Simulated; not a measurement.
# V_Rh in MgRh2O4 (Fd-3m), charge 0, part 2 of 3

How does the lattice of MgRh2O4 (Fd-3m) respond to V_Rh at charge 0, and which states lie at the filling edge? The model is a cell of 56 host atoms with 1 Rh taken out.

Plane-wave PAW DFT, PBEsol; relaxation and single points of a defect supercell.

So far: The structure; Relaxation, PBEsol.

### 3. Geometry

Level of this step: plane-wave PAW DFT, PBEsol; relaxation of all atoms of a defect supercell.

Random displacements of about 0.05 Å break the site symmetry at the start, so that the relaxation can reach a distorted minimum if there is one. Forces are taken at the zone centre alone. The moment is locked at 3 μB to get this spin state; other moments, where tried, are runs of their own.

The mend: a small smearing, so that levels that cross can share an electron.

File q0_M3.relax_smeared/input.yaml:

```yaml
crystal:
  lattice:
    - [8.52662362, 0.0, 0.0]
    - [0.0, 8.52662362, 0.0]
    - [0.0, 0.0, 8.52662362]
  atoms:
    - { symbol: Mg, position: [0.25, 0.25, 0.75] }
    - { symbol: Mg, position: [0.25, 0.75, 0.25] }
    - { symbol: Mg, position: [0.75, 0.25, 0.25] }
    - { symbol: Mg, position: [0.75, 0.75, 0.75] }
    - { symbol: Mg, position: [0.0, 0.0, 0.5] }
    - { symbol: Mg, position: [0.0, 0.5, 0.0] }
    - { symbol: Mg, position: [0.5, 0.0, 0.0] }
    - { symbol: Mg, position: [0.5, 0.5, 0.5] }
    - { symbol: Rh, position: [0.375, 0.375, 0.125] }
    - { symbol: Rh, position: [0.375, 0.875, 0.625] }
    - { symbol: Rh, position: [0.875, 0.375, 0.625] }
    - { symbol: Rh, position: [0.875, 0.875, 0.125] }
    - { symbol: Rh, position: [0.375, 0.625, 0.875] }
    - { symbol: Rh, position: [0.875, 0.125, 0.875] }
    - { symbol: Rh, position: [0.875, 0.625, 0.375] }
    - { symbol: Rh, position: [0.125, 0.375, 0.375] }
    - { symbol: Rh, position: [0.125, 0.875, 0.875] }
    - { symbol: Rh, position: [0.625, 0.375, 0.875] }
    - { symbol: Rh, position: [0.625, 0.875, 0.375] }
    - { symbol: Rh, position: [0.125, 0.125, 0.125] }
    - { symbol: Rh, position: [0.125, 0.625, 0.625] }
    - { symbol: Rh, position: [0.625, 0.125, 0.625] }
    - { symbol: Rh, position: [0.625, 0.625, 0.125] }
    - { symbol: O, position: [0.11403531, 0.38596469, 0.61403531] }
    - { symbol: O, position: [0.11403531, 0.88596469, 0.11403531] }
    - { symbol: O, position: [0.61403531, 0.38596469, 0.11403531] }
    - { symbol: O, position: [0.61403531, 0.88596469, 0.61403531] }
    - { symbol: O, position: [0.13596469, 0.13596469, 0.36403531] }
    - { symbol: O, position: [0.13596469, 0.63596469, 0.86403531] }
    - { symbol: O, position: [0.63596469, 0.13596469, 0.86403531] }
    - { symbol: O, position: [0.63596469, 0.63596469, 0.36403531] }
    - { symbol: O, position: [0.36403531, 0.36403531, 0.36403531] }
    - { symbol: O, position: [0.36403531, 0.86403531, 0.86403531] }
    - { symbol: O, position: [0.86403531, 0.36403531, 0.86403531] }
    - { symbol: O, position: [0.86403531, 0.86403531, 0.36403531] }
    - { symbol: O, position: [0.36403531, 0.13596469, 0.13596469] }
    - { symbol: O, position: [0.36403531, 0.63596469, 0.63596469] }
    - { symbol: O, position: [0.86403531, 0.13596469, 0.63596469] }
    - { symbol: O, position: [0.86403531, 0.63596469, 0.13596469] }
    - { symbol: O, position: [0.38596469, 0.38596469, 0.88596469] }
    - { symbol: O, position: [0.38596469, 0.88596469, 0.38596469] }
    - { symbol: O, position: [0.88596469, 0.38596469, 0.38596469] }
    - { symbol: O, position: [0.88596469, 0.88596469, 0.88596469] }
    - { symbol: O, position: [0.38596469, 0.11403531, 0.61403531] }
    - { symbol: O, position: [0.38596469, 0.61403531, 0.11403531] }
    - { symbol: O, position: [0.88596469, 0.11403531, 0.11403531] }
    - { symbol: O, position: [0.88596469, 0.61403531, 0.61403531] }
    - { symbol: O, position: [0.13596469, 0.36403531, 0.13596469] }
    - { symbol: O, position: [0.13596469, 0.86403531, 0.63596469] }
    - { symbol: O, position: [0.63596469, 0.36403531, 0.63596469] }
    - { symbol: O, position: [0.63596469, 0.86403531, 0.13596469] }
    - { symbol: O, position: [0.11403531, 0.11403531, 0.88596469] }
    - { symbol: O, position: [0.11403531, 0.61403531, 0.38596469] }
    - { symbol: O, position: [0.61403531, 0.11403531, 0.38596469] }
    - { symbol: O, position: [0.61403531, 0.61403531, 0.88596469] }
  host:
    repeats: [1, 1, 1]
    atoms:
      - { symbol: Mg, position: [0.25, 0.25, 0.75] }
      - { symbol: Mg, position: [0.25, 0.75, 0.25] }
      # ... 54 more atoms of the perfect host
basis:
  ecutwfc: 420
  xc_grid: 2
hamiltonian:
  xc: pbesol
kpoints:
  mp_grid: { grid: [1, 1, 1] }
magnetization:
  spin_polarized: true
  initial_magnetization: 3
  spin_locking: { lock_magnetization: hard }
scf:
  occupations: { method: fermi_dirac, width: 0.01 }
  max_iter: 60
output:
  forces: true
  charged_corrections:
    epsilon: 7.23
    static_epsilon: 10.77
    defect_position: [0.375, 0.125, 0.375]
relax:
  f_tol: 0.02
  max_steps: 80
  random_displacement: { amplitude: 0.05, seed: 7330 }
checkpoint:
  write: "../q0_M3.relax_smeared.run"
  compress: false
  write_wavefunctions: true
  write_every: 100000
```

The run is started by

```console
> dft run input.yaml --threads 4 --pin off --max-ram 6594MiB --backend cpu --events-out ev --progress --plain --runs-dir out
```

Numbers of over 12 decimals in the logs are rounded to 6 here.

The log of the run:

```text
[...]
Crystal: 55 atoms, lattice volume = 619.914 Å³
Basis set: ecut = 420 eV, 12149 PW (Γ), exchange–correlation on 120×120×120 points (8 copies of the dense FFT grid, shifted against one another)
Bands: 320, of which v1, the nominal top of the filled ones, is band 264 counted from 1 (263 counted from 0)
Symmetry: 1 space group operations
k-points: 1
[...]
Starting moments: Σ|m| = 3 μB on 55 of 55 sites
[...]
SCF iter   1: F=—  HF=-128262.715945 eV  |F-HF|=—  |Δ(HF+E_count)|=         —  Δρ=5.59e-2 (↑5.57e-2 ↓5.59e-2)  dr2=2.52e1  dr2_m=1.52e-1  M=3.000 μB ∫|m|=3.046 μB  β_m=0.30  ethr=3.10e-3  ⟨swp⟩=6.0  Hψ=2438  notcnv=0  defer=25
[...]
SCF iter  14: F=-128310.317255 eV  HF=-128310.317257 eV  |F-HF|=1.33e-6  |Δ(HF+E_count)|=   2.23e-7  Δρ=1.15e-5 (↑1.86e-6 ↓1.15e-5)  dr2=1.54e-6  dr2_m=1.71e-7  M=3.000 μB ∫|m|=3.251 μB  ethr=1.16e-10  ⟨swp⟩=1.0  Hψ=1579  notcnv=0
SCF 1 converged in 14 iterations: F = -128310.317255 eV  dr2 = 1.54e-6
[...]
relax step   1: F+E_penalty+E_count = -128310.31725523 eV  Δ(F+E_penalty+E_count) = +0.000e0 eV  max|allowed force component| = 2.686e0 eV/Å  Δτ_max = 0.0000 Å  (14 SCF iters, dr2 threshold 1.00e-5 eV, accepted)
[... the SCF cycles and remarks between the steps are left out from here to the last step ...]
relax step   2: F+E_penalty+E_count = -128312.53830011 eV  Δ(F+E_penalty+E_count) = -2.221e0 eV  max|allowed force component| = 1.067e0 eV/Å  Δτ_max = 0.1935 Å  (9 SCF iters, dr2 threshold 1.00e-4 eV, accepted)
relax step   3: F+E_penalty+E_count = -128312.90844588 eV  Δ(F+E_penalty+E_count) = -3.701e-1 eV  max|allowed force component| = 3.290e-1 eV/Å  Δτ_max = 0.1277 Å  (9 SCF iters, dr2 threshold 7.12e-5 eV, accepted)
relax step   4: F+E_penalty+E_count = -128312.96196803 eV  Δ(F+E_penalty+E_count) = -5.352e-2 eV  max|allowed force component| = 1.111e-1 eV/Å  Δτ_max = 0.0344 Å  (10 SCF iters, dr2 threshold 1.03e-5 eV, accepted)
relax step   5: F+E_penalty+E_count = -128312.96303175 eV  Δ(F+E_penalty+E_count) = -1.064e-3 eV  max|allowed force component| = 1.016e-1 eV/Å  Δτ_max = 0.0178 Å  (11 SCF iters, dr2 threshold 1.17e-6 eV, accepted)
relax step   6: F+E_penalty+E_count = -128312.95439135 eV  Δ(F+E_penalty+E_count) = +8.640e-3 eV  max|allowed force component| = 1.565e-1 eV/Å  Δτ_max = 0.0260 Å  (10 SCF iters, dr2 threshold 1.18e-6 eV, rejected (line search))
relax step   7: F+E_penalty+E_count = -128312.96681139 eV  Δ(F+E_penalty+E_count) = -3.780e-3 eV  max|allowed force component| = 7.967e-2 eV/Å  Δτ_max = 0.0130 Å  (14 SCF iters, accepted)
relax step   8: F+E_penalty+E_count = -128312.96909682 eV  Δ(F+E_penalty+E_count) = -2.285e-3 eV  max|allowed force component| = 2.812e-2 eV/Å  Δτ_max = 0.0087 Å  (10 SCF iters, dr2 threshold 3.91e-6 eV, accepted)
relax step   9: F+E_penalty+E_count = -128312.96907633 eV  Δ(F+E_penalty+E_count) = +2.049e-5 eV  max|allowed force component| = 6.942e-2 eV/Å  Δτ_max = 0.0088 Å  (11 SCF iters, rejected (line search))
relax step  10: F+E_penalty+E_count = -128312.96909688 eV  Δ(F+E_penalty+E_count) = -6.217e-8 eV  max|allowed force component| = 2.807e-2 eV/Å  Δτ_max = 0.0000 Å  (10 SCF iters, accepted)
relax step  11: F+E_penalty+E_count = -128312.96908069 eV  Δ(F+E_penalty+E_count) = +1.619e-5 eV  max|allowed force component| = 6.921e-2 eV/Å  Δτ_max = 0.0087 Å  (11 SCF iters, rejected (line search))
relax step  12: F+E_penalty+E_count = -128312.97026593 eV  Δ(F+E_penalty+E_count) = -1.169e-3 eV  max|allowed force component| = 1.491e-2 eV/Å  Δτ_max = 0.0042 Å  (10 SCF iters, accepted)
relax step  13: F+E_penalty+E_count = -128312.97104551 eV  Δ(F+E_penalty+E_count) = -7.796e-4 eV  max|allowed force component| = 4.048e-2 eV/Å  Δτ_max = 0.0074 Å  (10 SCF iters, accepted)
relax step  14: F+E_penalty+E_count = -128312.97184546 eV  Δ(F+E_penalty+E_count) = -7.999e-4 eV  max|allowed force component| = 3.750e-2 eV/Å  Δτ_max = 0.0025 Å  (10 SCF iters, dr2 threshold 4.63e-7 eV, accepted)
relax step  15: F+E_penalty+E_count = -128312.97282875 eV  Δ(F+E_penalty+E_count) = -9.833e-4 eV  max|allowed force component| = 3.148e-2 eV/Å  Δτ_max = 0.0097 Å  (11 SCF iters, dr2 threshold 1.21e-6 eV, accepted)
relax step  16: F+E_penalty+E_count = -128312.97257152 eV  Δ(F+E_penalty+E_count) = +2.572e-4 eV  max|allowed force component| = 4.053e-2 eV/Å  Δτ_max = 0.0067 Å  (10 SCF iters, dr2 threshold 6.99e-7 eV, rejected (line search))
SCF iter   1: F=—  HF=-128312.974041 eV  |F-HF|=—  |Δ(HF+E_count)|=         —  Δρ=6.19e-4 (↑5.78e-4 ↓6.19e-4)  dr2=1.53e-3  dr2_m=2.01e-4  M=3.000 μB ∫|m|=3.204 μB  β_m=0.65  ethr=3.00e-6  ⟨swp⟩=4.5  Hψ=1359  notcnv=0  defer=98
[...]
SCF iter  11: F=-128312.973423 eV  HF=-128312.973423 eV  |F-HF|=8.57e-9  |Δ(HF+E_count)|=   2.75e-9  Δρ=7.78e-7 (↑2.85e-7 ↓7.78e-7)  dr2=9.71e-9  dr2_m=6.36e-10  M=3.000 μB ∫|m|=3.204 μB  ethr=4.84e-12  ⟨swp⟩=1.0  Hψ=1309  notcnv=0
SCF 17 converged in 11 iterations: F = -128312.973423 eV  dr2 = 9.71e-9
relax step  17: F+E_penalty+E_count = -128312.97342302 eV  Δ(F+E_penalty+E_count) = -5.943e-4 eV  max|allowed force component| = 9.680e-3 eV/Å  Δτ_max = 0.0033 Å  (11 SCF iters, accepted)
NSCF: frozen V_eff on 1 k-points
the band table was solved once a step of the walk had ended and its energy, with any forces and stress, was formed, with the checks that follow a solve (2306 applications of the Hamiltonian). They found nothing against the state; [...]
SCF converged after 11 iterations
Stability checked in part: among states of this total moment the steps that led to this state did not find it unstable. No probe was made; neither looks for a lower state of another moment (fixed_total_moment; see scf.lower_state_search)
Magnetization: 3.0000 μB (265.0000 up, 262.0000 down)
Absolute magnetization: 3.1217 μB (∫|ρ↑−ρ↓|, with the PAW one-centre terms)
[...]
Per-site moments (μB) at R_I (Å): [(4.418315606935007e-5, 0.806943), (4.4284669917491616e-5, 0.806717), (4.356182218399038e-5, 0.806088), [... 52 left out ...]
Free energy (F): -128312.973423 eV
[...]
Internal energy: -128312.959187 eV  (E = F + TS)
E sigma→0 (E₀):  -128312.966305 eV
Entropy (-TS):   -0.014236 eV (-0.259 meV/atom)
Fermi energy:    11.620574 (↑ 12.116047, ↓ 11.433815) eV
[...]
--- Forces (eV/Å), atoms counted from 1 ---
  atom   1  Mg    -0.00250115     0.00141822    -0.00032681
  atom   2  Mg    -0.00251700     0.00037696    -0.00084956
  [... 7 atoms left out ...]
  atom  10  Rh    -0.00464718     0.00317214    -0.00348704
  [... 5 atoms left out ...]
  atom  16  Rh    -0.00431750     0.00305875     0.00968012
  [... 2 atoms left out ...]
  atom  19  Rh     0.00414420    -0.00284888    -0.00282297
  atom  20  Rh    -0.00468226    -0.00832533    -0.00455686
  [... 7 atoms left out ...]
  atom  28  O      0.00257256     0.00125846    -0.00204711
  [... 3 atoms left out ...]
  atom  32  O      0.00365664    -0.00164060     0.00109455
  [... 3 atoms left out ...]
  atom  36  O      0.00374337    -0.00104592     0.00126964
  [... 4 atoms left out ...]
  atom  41  O     -0.00142347    -0.00111184     0.00153145
  [... 2 atoms left out ...]
  atom  44  O     -0.00085463     0.00016719     0.00193977
  [... 9 atoms left out ...]
  atom  54  O     -0.00217855    -0.00236250     0.00314538
  [... 1 atom left out ...]
  max |Σ_I F_I| component: 1.64e-5 eV/Å
--- Band table (eV) ---
[...]
--- Relaxed structure (17 steps of the walk, 13 accepted, 0 SCFs on fresh bases) ---
  F+E_penalty+E_count = -128312.97342302 eV   max|allowed force component| = 9.680e-3 eV/Å
  atoms:
    - { symbol: Mg, position: [0.252859, 0.246440, 0.749107] }
    - { symbol: Mg, position: [0.252849, 0.749485, 0.252097] }
    [... 7 atoms left out ...]
    - { symbol: Rh, position: [0.374744, 0.876227, 0.622355] }
    [... 5 atoms left out ...]
    - { symbol: Rh, position: [0.124771, 0.374398, 0.372693] }
    [... 2 atoms left out ...]
    - { symbol: Rh, position: [0.622716, 0.876490, 0.374299] }
    - { symbol: Rh, position: [0.124806, 0.125904, 0.124248] }
    [... 7 atoms left out ...]
    - { symbol: O, position: [0.109021, 0.146139, 0.352525] }
    [... 3 atoms left out ...]
    - { symbol: O, position: [0.352926, 0.390019, 0.352526] }
    [... 3 atoms left out ...]
    - { symbol: O, position: [0.352950, 0.146107, 0.108683] }
    [... 4 atoms left out ...]
    - { symbol: O, position: [0.395552, 0.858247, 0.394972] }
    [... 2 atoms left out ...]
    - { symbol: O, position: [0.395601, 0.103562, 0.640265] }
    [... 9 atoms left out ...]
    - { symbol: O, position: [0.641181, 0.103776, 0.394822] }
    [... 1 atom left out ...]
```

It took 3.3 min on 4 threads of Arm Neoverse V2, shared host; peak memory 1.5 GiB; 13 min of CPU time.

Relaxation path:

```tsv
step	energy less that of the first step (eV)	largest force component (eV/Å)
1	0.0000	2.6864
2	-2.2210	1.0670
3	-2.5912	0.3290
4	-2.6447	0.1111
5	-2.6458	0.1016
6	-2.6371	0.1565
7	-2.6496	0.0797
8	-2.6518	0.0281
9	-2.6518	0.0694
10	-2.6518	0.0281
11	-2.6518	0.0692
12	-2.6530	0.0149
13	-2.6538	0.0405
14	-2.6546	0.0375
15	-2.6556	0.0315
16	-2.6553	0.0405
17	-2.6562	0.0097
```

Relaxation steps 6, 9, 11, 16 were tried and not accepted.

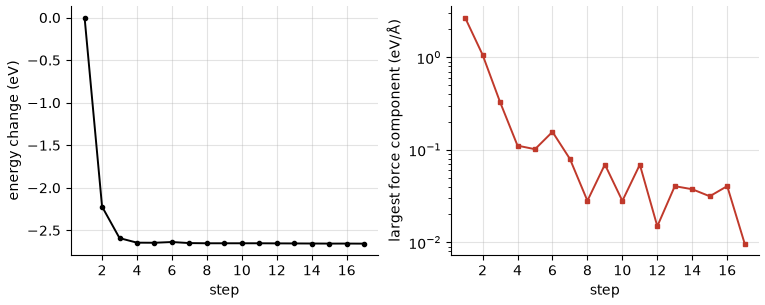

Energy and largest force along the relaxation.

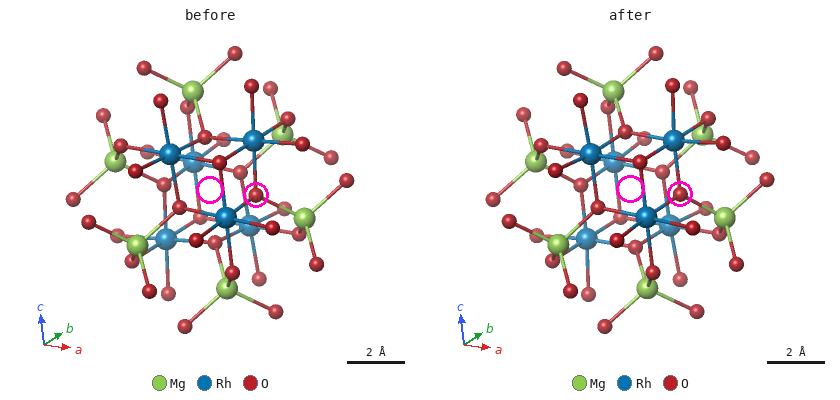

Before and after: the atoms that start within 5 Å of the centre. O54, which moves most, is ringed if it is among them. A ring with no atom in it marks the empty centre.

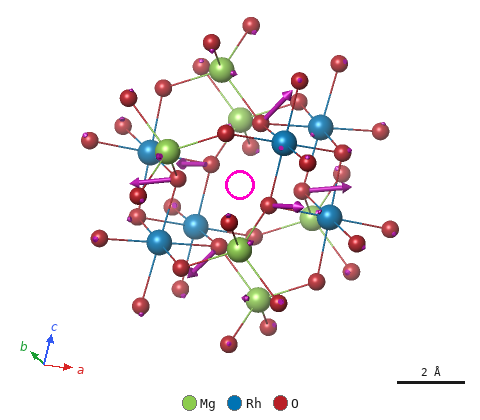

Displacements in the relaxation from the typed sites near the centre, exaggerated, the mean shift taken out; the longest in the cell stands for 0.27 Å. A ring marks the centre wherever it is empty.

The atoms that moved most (Å, from the sites as typed, ahead of the random displacement, the mean shift of all atoms taken out):

```tsv
atom	dx	dy	dz	length
O54	0.237	-0.085	0.085	0.266
O41	0.087	-0.234	0.087	0.264
O44	0.087	-0.087	0.233	0.264
O28	-0.225	0.089	-0.088	0.257
O32	-0.090	0.224	-0.088	0.257
O36	-0.089	0.089	-0.223	0.256
Mg5	-0.011	0.034	-0.034	0.049
Mg7	-0.034	0.034	-0.011	0.049
```

The largest force component ends at 0.0097 eV/Å, within the tolerance of 0.02 eV/Å. The energy fell by 2.66 eV, counted from the randomly displaced start.

Neighbours of the ideal centre at the end:

```tsv
atom	distance (Å)
O32	2.276
O44	2.276
O54	2.283
O28	2.283
O36	2.286
O41	2.288
Rh22	2.984
Rh10	2.991
Rh19	2.992
Rh16	3.012
Rh9	3.015
Rh20	3.020
```

[end of part 2 of 3]

[Logs are printed without paths, hosts, clocks, repeated set-up lines and the standing remarks that a program may print on its own settings, such as how far it seeks lower states.]

[Hosts, paths, dates, database ids (printed as entryN), source tags and the programs' standing remarks are cut or masked in the printed files.]

[A defect's name tells the site on which it was built; relaxed atoms can leave that site.]

[For some hosts the program warned that the k-mesh of the response run may be too coarse for force constants and the static dielectric constant; such warnings are not shown here.]
